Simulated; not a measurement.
# Formation energy of K_Al in Al₂O₃

K on an Al site (K_Al) in Al₂O₃ (R3̄c), in a supercell of 80 atoms. The total energies were computed with PBEsol. Formation energies are given with chemical potentials of the pure elements. For Al that is the Al-rich limit. Other conditions shift all charge states alike, by an amount that depends on the compounds of K too. The solid line is the lowest formation energy, dotted lines continue each charge state, and the slope is the charge.

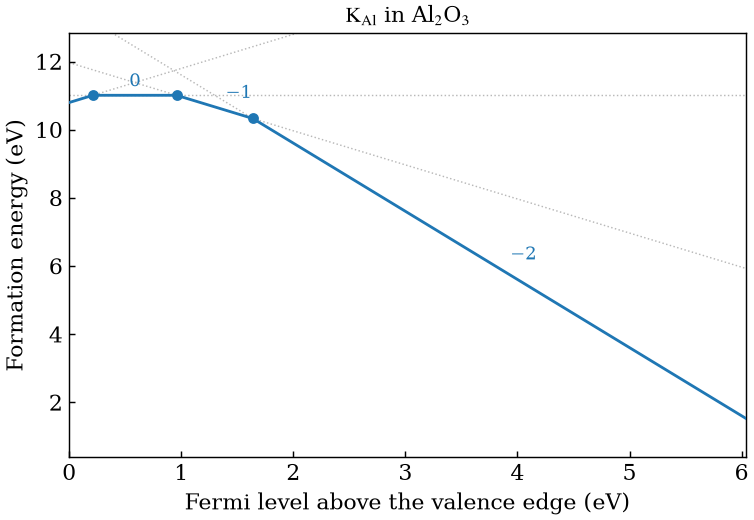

## Questions

1. Which charge state is the lowest with the Fermi level 4.8 eV above the valence edge, and what does the defect cost there?
2. Where is the level ε(0/−1)?
3. Does it act as a donor or an acceptor when the Fermi level is in the middle of the gap?

## Answers

1. −2, at 4.01 eV.
2. 0.96 eV above the valence edge, which is 5.08 eV below the conduction edge.
3. As an acceptor: it is negatively charged.

Charge states from +1 to −2 were run. The corrections for finite cell size reach 0.75 eV. The gap of 6.04 eV is that of PBEsol, which is as a rule too small; with a hybrid functional levels can move by an eV or more too. The chemical potential of K is that of the pure element; where a compound with the host's elements holds it more firmly, the true limit is lower, which raises all these energies alike and leaves the levels alone.

Wall times in the study that this comes from, which may hold more runs than are used here, all on 4 threads of Arm Neoverse V1, shared host:

| run | level | formula | atoms | charge | k-mesh | cutoff | runs | wall time |
| --- | --- | --- | --- | --- | --- | --- | --- | --- |
| relaxation of atoms | PBEsol | KAl31O48 | 80 | -2 | 1×1×1 | 420 eV | 1 | 71 s |
| relaxation of atoms | PBEsol, spin-polarised | KAl31O48 | 80 | -1 | 1×1×1 | 420 eV | 1 | 7 min |
| relaxation of atoms | PBEsol | KAl31O48 | 80 | 0 | 1×1×1 | 420 eV | 1 | 1.8 min |
| relaxation of atoms | PBEsol, spin-polarised | KAl31O48 | 80 | 0 | 1×1×1 | 420 eV | 1 | 3.7 min |
| relaxation of atoms | PBEsol, spin-polarised | KAl31O48 | 80 | +1 | 1×1×1 | 420 eV | 2 | 3.7 to 4.3 min each |
| relaxation of atoms and bands | PBEsol | Al2O3 | 10 | 0 | 2×2×2 | 420 eV | 1 | 3 s |
| SCF, from a saved state | PBEsol | KAl31O48 | 80 | -2 | 2×2×2 | 420 eV | 1 | 38 s |
| SCF, from a saved state | PBEsol | KAl31O48 | 80 | 0 | 2×2×2 | 420 eV | 5 | 34 to 75 s each |
| SCF and fields at the nuclei, from a saved state | PBEsol, spin-polarised | KAl31O48 | 80 | -1 | 2×2×2 | 420 eV | 1 | 3.1 min |
| SCF and fields at the nuclei, from a saved state | PBEsol, spin-polarised | KAl31O48 | 80 | 0 | 2×2×2 | 420 eV | 1 | 3.1 min |
| SCF and fields at the nuclei, from a saved state | PBEsol, spin-polarised | KAl31O48 | 80 | +1 | 2×2×2 | 420 eV | 2 | 3 to 3.2 min each |
| SCF and bands | PBEsol | Al2O3 | 10 | 0 | 4×4×4 | 420 eV | 1 | 3.3 s |
| place-levels (post-processing) | PBEsol | KAl31O48 | 80 | 0 | – | – | 1 | 0.92 s |

Each time is that of one step. Some steps read the files of earlier runs, which need not all be listed here.
